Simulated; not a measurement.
Run report: CaSe, molecular dynamics (part 1 of 2)

- system: CaSe (Fm-3m, 4 atoms in the cell)
- method: DFT, PBE, PAW with the program's default frozen-core files, scalar-relativistic, no spin polarisation

The structure derives from an entry of the Crystallography Open Database. It belongs to a series of runs on one base structure; here: 15 steps of 3.0 fs, thermostat or start set to 1200 K. Figures and captions count atoms from 1; the log counts them from 0 in places.

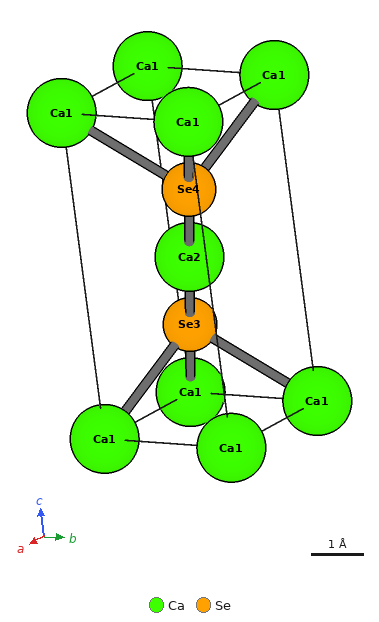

Fig. 1: The input geometry (ball-and-stick view of the reduced cell, seen slightly off an axis; atoms are numbered from 1 in the order of the input). An atom can appear more than once, as a periodic image. Near neighbours in the periodic cell (some may lie outside the picture): Ca has 6 Se at 2.96 Å; Se has 6 Ca at 2.96 Å.

Results in brief:

```tsv
quantity	value
outcome	finished
mean temperature over the second half	209 K
trajectory	15 steps, 45 fs
ensemble	nve
temperature in the input	1200 K
time step	3.0 fs
space group of the start (tolerance 0.01 Å)	Fm-3m (225)
electrons treated	52
potential energy (free energy of the electrons) (last step)	−14579.5521 eV
Fermi energy (last step)	8.118 eV
pressure (without the kinetic term) (last step)	3.15 GPa
largest force (length of the vector) (last step)	2.170 eV/Å
hardware	2 threads of Arm Neoverse V2, 24 GiB of memory available, shared host
wall time	73 s (CPU time 2.4 min)
peak memory	0.51 GiB
```

Remarks:

Warnings of the run: the SCF threshold is looser than advised for the printed stress. So short a trajectory is not equilibrated.

The input:
```yaml
crystal:
  lattice:
    - [0.0, 5.912, 5.912]
    - [2.956, 0.0, 2.956]
    - [2.956, 2.956, 0.0]
  atoms:
    - { symbol: Ca, position: [0.0, 0.0, 0.0] }
    - { symbol: Ca, position: [0.5, 0.0, 0.0] }
    - { symbol: Se, position: [0.25, 0.5, 0.5] }
    - { symbol: Se, position: [0.75, 0.5, 0.5] }
kpoints:
  mp_grid: { grid: [3, 6, 6] }
scf:
  occupations: { method: fermi_dirac, width: 0.08 }
hamiltonian:
  xc: pbe
  pseudopotentials: { kind: paw }
output:
  forces: true
  stress: true
md:
  timestep: 3.0
  n_steps: 15
  ensemble: nve
  temperature: 1200
  initial_velocities: maxwell_boltzmann
  seed: 842449
```

Launched with:
```bash
dft run input.yaml --threads 2 --pin off --max-ram 4096MiB --backend cpu --events-out ev --progress --plain --runs-dir out
```

What the program printed:
```
Warning: md: disabling space-group detection — thermal motion breaks the input geometry's symmetry, so no spatial operation reduces the k-mesh or symmetrises the density; time reversal is kept, so that k and −k are solved as one point where they differ and the mesh holds both, and exact exchange and, on two spinor components, a DFT+U term hold to it where the run has them: on two components no moment then forms, and a state that bears one, which a typed moment (crystal.atoms[].spin; refused beside efield: under a hybrid functional) reaches, can lie lower, under hf by electronvolts; crystal.symmetry.detect: false (a key that needs symmetry detection or time reversal refuses this as the deck is read) with time_reversal: false beside it drops time reversal too
Warning: output.stress: scf.convergence.dr2_threshold = 4e-9 eV (the default of an md: trajectory) is looser than the 4e-10 eV advised for a printed stress (1e-10 eV for each atom of the cell: 4). What an SCF threshold leaves in a stress goes as its square root, and in the free energy as the threshold itself, and one threshold admits the most on a small cell: of the crystals measured, under no hybrid functional and no lock of the moments, on runs that ended without the residual-converged pass, on stresses that held no estimate of that error, the worst erred by over 100 MPa in a component at 1e-7 eV an atom and by under 5 at 1e-10. Set scf.convergence.dr2_threshold to 4e-10 eV or tighter. The threshold is an SCF's pass mark: one that does not reach it within its budget of iterations ends unconverged, or closes short of it on a stop that the run arms, and scf.convergence.dr2_threshold's page says what that costs each kind of run
Engine: dft, aarch64-unknown-linux-gnu
Pseudopotentials: kind: paw
Pseudopotential: Ca, paw, valence charge 10, recommended cutoff 420 eV (normal), Ca.paw
Pseudopotential: Se, paw, valence charge 16, recommended cutoff 420 eV (normal), Se.paw
Functional definition: PBE
  parameter kappa = 0.804
  parameter beta = 0.06672455060314922
  exchange = pbe_x(kappa = kappa, mu = beta*pi^2/3)
  correlation = pbe_c(beta = beta)
Crystal: 4 atoms, lattice volume = 103.317 Å³
Basis set: ecut = 420 eV, 1973 PW (Γ), exchange–correlation on 120×60×60 points (8 copies of the dense FFT grid, shifted against one another)
Bands: 32, of which v1, the nominal top of the filled ones, is band 26 counted from 1 (25 counted from 0)
Symmetry: 1 space group operations
k-points: 56 of 108 (time reversal used)
Non-local potential: Ca, projectors of the file, l = 0: 3, l = 1: 2, l = 2: 2
Non-local potential: Se, projectors of the file, l = 0: 2, l = 1: 2, l = 2: 3, l = 3: 1
PAW form: soft (Blöchl's): semilocal exchange-correlation on the pseudo side does not see the compensation charge
PAW one-centre angular grid: Ca, 110 points (default); XC on 64 Gauss nodes
PAW one-centre angular grid: Se, 590 points (default); XC on 64 Gauss nodes
Initial density: superposition of atomic densities (neutral atoms: chi_scale 0, normalization atom), corrected by the library's trained network
Initial wavefunctions: pseudopotential atomic-orbital guess
Functional: x = pbe(κ = 0.804, μ = 0.2195149727645171), c = pbe(β = 0.06672455060314922)
SCF iter   1: F=—  HF=-14579.995702 eV  |F-HF|=—  |Δ(HF+E_count)|=         —  Δρ=5.52e-4  dr2=3.77e-4  ethr=1.77e-3  ⟨swp⟩=9.1  Hψ=9235  notcnv=0
preconditioner: auto → Resta (q_TF=auto, 2.433 Å⁻¹)  ε∞=3.9  [insulator: Δε(μ)=2.020 eV  Ē_g=8.630 eV  σ=0.080 eV  W_gap=1.00  n_scr=28 (ndim 8)  ℏωp=14.6 eV  f_vac=0.000  D(μ)=0.00/eV (n_scr^D=0)  ε∞_Penn≈3.9]
SCF iter   2: F=—  HF=-14579.995590 eV  |F-HF|=—  |Δ(HF+E_count)|=   1.12e-4  Δρ=3.20e-4  dr2=1.73e-4  ethr=7.24e-7  ⟨swp⟩=2.1  Hψ=3334  notcnv=0
SCF iter   3: F=—  HF=-14579.995700 eV  |F-HF|=—  |Δ(HF+E_count)|=   1.10e-4  Δρ=2.00e-4  dr2=6.21e-5  ethr=3.33e-7  ⟨swp⟩=2.0  Hψ=3175  notcnv=0  defer=3
SCF iter   4: F=—  HF=-14579.995649 eV  |F-HF|=—  |Δ(HF+E_count)|=   5.05e-5  Δρ=8.59e-5  dr2=7.80e-6  ethr=1.19e-7  ⟨swp⟩=2.0  Hψ=3175  notcnv=0
SCF iter   5: F=—  HF=-14579.995647 eV  |F-HF|=—  |Δ(HF+E_count)|=   2.70e-6  Δρ=1.77e-5  dr2=3.72e-7  ethr=1.50e-8  ⟨swp⟩=2.0  Hψ=3175  notcnv=0
SCF iter   6: F=—  HF=-14579.995648 eV  |F-HF|=—  |Δ(HF+E_count)|=   8.82e-7  Δρ=3.51e-6  dr2=1.34e-8  ethr=7.16e-10  ⟨swp⟩=2.0  Hψ=2167  notcnv=0
SCF iter   7: F=-14579.995648 eV  HF=-14579.995648 eV  |F-HF|=1.67e-10  |Δ(HF+E_count)|=   2.14e-8  Δρ=1.03e-6  dr2=1.56e-9  ethr=7.69e-12  ⟨swp⟩=4.0  Hψ=6369  notcnv=0
SCF 1 converged in 7 iterations: F = -14579.995648 eV  dr2 = 1.56e-9
  greatest PAW one-centre occupation: 1.000 electrons in one spin orbital (limit 2), on the Se atom at site 3 (counted from 0), in its partial waves of l = 2
md step     0: t =     0.00 fs  T =  1200.0 K  F+E_penalty+E_count = -14579.99564759 eV  E_kin = 0.465336 eV  conserved = -14579.53031160 eV  P_inst = 1.8209 GPa  (7 SCF iters)
Initial density: handed on by an earlier stage of this run
Initial wavefunctions: those handed on with the density
iter 1 solved again at ethr=8.26e-6 eV; its pass at ethr=3.10e-3 eV (dr2=4.29e-3 eV) is discarded
SCF iter   1: F=—  HF=-14579.993076 eV  |F-HF|=—  |Δ(HF+E_count)|=         —  Δρ=2.00e-3  dr2=4.49e-3  ethr=8.26e-6  ⟨swp⟩=2.0  Hψ=10382  notcnv=0
preconditioner: auto → Resta (q_TF=auto, 2.433 Å⁻¹)  ε∞=3.9  [insulator: Δε(μ)=2.028 eV  Ē_g=8.634 eV  σ=0.080 eV  W_gap=1.00  n_scr=28 (ndim 8)  ℏωp=14.6 eV  f_vac=0.000  D(μ)=0.00/eV (n_scr^D=0)  ε∞_Penn≈3.9]
SCF iter   2: F=—  HF=-14579.991768 eV  |F-HF|=—  |Δ(HF+E_count)|=   1.31e-3  Δρ=9.43e-4  dr2=1.02e-3  ethr=8.26e-6  ⟨swp⟩=2.0  Hψ=2099  notcnv=0
SCF iter   3: F=—  HF=-14579.991440 eV  |F-HF|=—  |Δ(HF+E_count)|=   3.29e-4  Δρ=1.63e-4  dr2=3.94e-5  ethr=1.96e-6  ⟨swp⟩=2.0  Hψ=2512  notcnv=0
SCF iter   4: F=—  HF=-14579.991435 eV  |F-HF|=—  |Δ(HF+E_count)|=   4.98e-6  Δρ=3.91e-5  dr2=1.08e-6  ethr=7.58e-8  ⟨swp⟩=2.0  Hψ=2431  notcnv=0
SCF iter   5: F=—  HF=-14579.991437 eV  |F-HF|=—  |Δ(HF+E_count)|=   2.40e-6  Δρ=1.07e-5  dr2=1.47e-7  ethr=2.07e-9  ⟨swp⟩=2.0  Hψ=3248  notcnv=0
SCF iter   6: F=—  HF=-14579.991437 eV  |F-HF|=—  |Δ(HF+E_count)|=   1.01e-7  Δρ=4.23e-6  dr2=1.63e-8  ethr=2.83e-10  ⟨swp⟩=2.0  Hψ=3248  notcnv=0
SCF iter   7: F=-14579.991437 eV  HF=-14579.991437 eV  |F-HF|=5.80e-10  |Δ(HF+E_count)|=   2.13e-8  Δρ=9.97e-7  dr2=1.40e-9  ethr=7.69e-12  ⟨swp⟩=4.0  Hψ=6374  notcnv=0
SCF 2 converged in 7 iterations: F = -14579.991437 eV  dr2 = 1.40e-9
md step     1: t =     3.00 fs  T =  1189.1 K  F+E_penalty+E_count = -14579.99143700 eV  E_kin = 0.461094 eV  conserved = -14579.53034341 eV  P_inst = 1.8353 GPa  (7 SCF iters)
[... from here on the SCF iterations and repeated set-up lines of each step are left out, up to the last step ...]
SCF 3 converged in 7 iterations: F = -14579.978614 eV  dr2 = 1.30e-9
md step     2: t =     6.00 fs  T =  1155.9 K  F+E_penalty+E_count = -14579.97861438 eV  E_kin = 0.448253 eV  conserved = -14579.53036173 eV  P_inst = 1.8792 GPa  (7 SCF iters)
SCF 4 converged in 7 iterations: F = -14579.957088 eV  dr2 = 1.62e-9
md step     3: t =     9.00 fs  T =  1100.4 K  F+E_penalty+E_count = -14579.95708753 eV  E_kin = 0.426725 eV  conserved = -14579.53036237 eV  P_inst = 1.9521 GPa  (7 SCF iters)
SCF 5 converged in 7 iterations: F = -14579.927076 eV  dr2 = 1.10e-9
md step     4: t =    12.00 fs  T =  1023.1 K  F+E_penalty+E_count = -14579.92707598 eV  E_kin = 0.396736 eV  conserved = -14579.53033995 eV  P_inst = 2.0524 GPa  (7 SCF iters)
SCF 6 converged in 4 iterations: F = -14579.889194 eV  dr2 = 1.04e-9
md step     5: t =    15.00 fs  T =   925.5 K  F+E_penalty+E_count = -14579.88919403 eV  E_kin = 0.358906 eV  conserved = -14579.53028825 eV  P_inst = 2.1771 GPa  (4 SCF iters)
SCF 7 converged in 3 iterations: F = -14579.844546 eV  dr2 = 2.17e-9
md step     6: t =    18.00 fs  T =   810.6 K  F+E_penalty+E_count = -14579.84454571 eV  E_kin = 0.314345 eV  conserved = -14579.53020039 eV  P_inst = 2.3215 GPa  (3 SCF iters)
SCF 8 converged in 3 iterations: F = -14579.794812 eV  dr2 = 8.72e-10
md step     7: t =    21.00 fs  T =   682.7 K  F+E_penalty+E_count = -14579.79481197 eV  E_kin = 0.264740 eV  conserved = -14579.53007153 eV  P_inst = 2.4790 GPa  (3 SCF iters)
SCF 9 converged in 3 iterations: F = -14579.742298 eV  dr2 = 2.14e-9
md step     8: t =    24.00 fs  T =   547.7 K  F+E_penalty+E_count = -14579.74229799 eV  E_kin = 0.212396 eV  conserved = -14579.52990246 eV  P_inst = 2.6419 GPa  (3 SCF iters)
SCF 10 converged in 3 iterations: F = -14579.689900 eV  dr2 = 1.39e-9
md step     9: t =    27.00 fs  T =   413.1 K  F+E_penalty+E_count = -14579.68989993 eV  E_kin = 0.160198 eV  conserved = -14579.52970186 eV  P_inst = 2.8008 GPa  (3 SCF iters)
SCF 11 converged in 7 iterations: F = -14579.640953 eV  dr2 = 2.23e-10
md step    10: t =    30.00 fs  T =   287.4 K  F+E_penalty+E_count = -14579.64095261 eV  E_kin = 0.111465 eV  conserved = -14579.52948764 eV  P_inst = 2.9459 GPa  (7 SCF iters)
SCF 12 converged in 3 iterations: F = -14579.598940 eV  dr2 = 9.07e-10
md step    11: t =    33.00 fs  T =   179.6 K  F+E_penalty+E_count = -14579.59894029 eV  E_kin = 0.069654 eV  conserved = -14579.52928626 eV  P_inst = 3.0677 GPa  (3 SCF iters)
SCF 13 converged in 3 iterations: F = -14579.567092 eV  dr2 = 1.79e-9
md step    12: t =    36.00 fs  T =    97.9 K  F+E_penalty+E_count = -14579.56709209 eV  E_kin = 0.037965 eV  conserved = -14579.52912752 eV  P_inst = 3.1575 GPa  (3 SCF iters)
SCF 14 converged in 3 iterations: F = -14579.547932 eV  dr2 = 1.24e-9
md step    13: t =    39.00 fs  T =    48.7 K  F+E_penalty+E_count = -14579.54793157 eV  E_kin = 0.018894 eV  conserved = -14579.52903735 eV  P_inst = 3.2090 GPa  (3 SCF iters)
SCF 15 converged in 3 iterations: F = -14579.542886 eV  dr2 = 4.02e-10
md step    14: t =    42.00 fs  T =    35.7 K  F+E_penalty+E_count = -14579.54288627 eV  E_kin = 0.013856 eV  conserved = -14579.52903062 eV  P_inst = 3.2186 GPa  (3 SCF iters)
iter 1 solved again at ethr=2.64e-7 eV; its pass at ethr=3.10e-3 eV (dr2=1.38e-4 eV) is discarded
SCF iter   1: F=—  HF=-14579.552130 eV  |F-HF|=—  |Δ(HF+E_count)|=         —  Δρ=4.04e-4  dr2=1.93e-4  ethr=2.64e-7  ⟨swp⟩=2.9  Hψ=9442  notcnv=0
preconditioner: auto → Resta (q_TF=auto, 2.433 Å⁻¹)  ε∞=3.9  [insulator: Δε(μ)=2.092 eV  Ē_g=8.579 eV  σ=0.080 eV  W_gap=1.00  n_scr=28 (ndim 8)  ℏωp=14.6 eV  f_vac=0.001  D(μ)=0.00/eV (n_scr^D=0)  ε∞_Penn≈3.9]
SCF iter   2: F=—  HF=-14579.552075 eV  |F-HF|=—  |Δ(HF+E_count)|=   5.47e-5  Δρ=1.88e-4  dr2=3.93e-5  ethr=2.64e-7  ⟨swp⟩=2.0  Hψ=2408  notcnv=0
SCF iter   3: F=—  HF=-14579.552064 eV  |F-HF|=—  |Δ(HF+E_count)|=   1.09e-5  Δρ=3.65e-5  dr2=1.85e-6  ethr=7.56e-8  ⟨swp⟩=2.0  Hψ=2408  notcnv=0
SCF iter   4: F=—  HF=-14579.552065 eV  |F-HF|=—  |Δ(HF+E_count)|=   3.31e-7  Δρ=9.60e-6  dr2=1.18e-7  ethr=3.55e-9  ⟨swp⟩=2.0  Hψ=3034  notcnv=0
SCF iter   5: F=—  HF=-14579.552065 eV  |F-HF|=—  |Δ(HF+E_count)|=   7.57e-8  Δρ=4.69e-6  dr2=1.68e-8  ethr=2.27e-10  ⟨swp⟩=2.0  Hψ=3248  notcnv=0
SCF iter   6: F=-14579.552065 eV  HF=-14579.552065 eV  |F-HF|=1.52e-9  |Δ(HF+E_count)|=   1.15e-8  Δρ=1.32e-6  dr2=1.56e-9  ethr=7.69e-12  ⟨swp⟩=4.0  Hψ=6384  notcnv=0
SCF 16 converged in 6 iterations: F = -14579.552065 eV  dr2 = 1.56e-9
md step    15: t =    45.00 fs  T =    59.2 K  F+E_penalty+E_count = -14579.55206467 eV  E_kin = 0.022958 eV  conserved = -14579.52910663 eV  P_inst = 3.1861 GPa  (6 SCF iters)
```
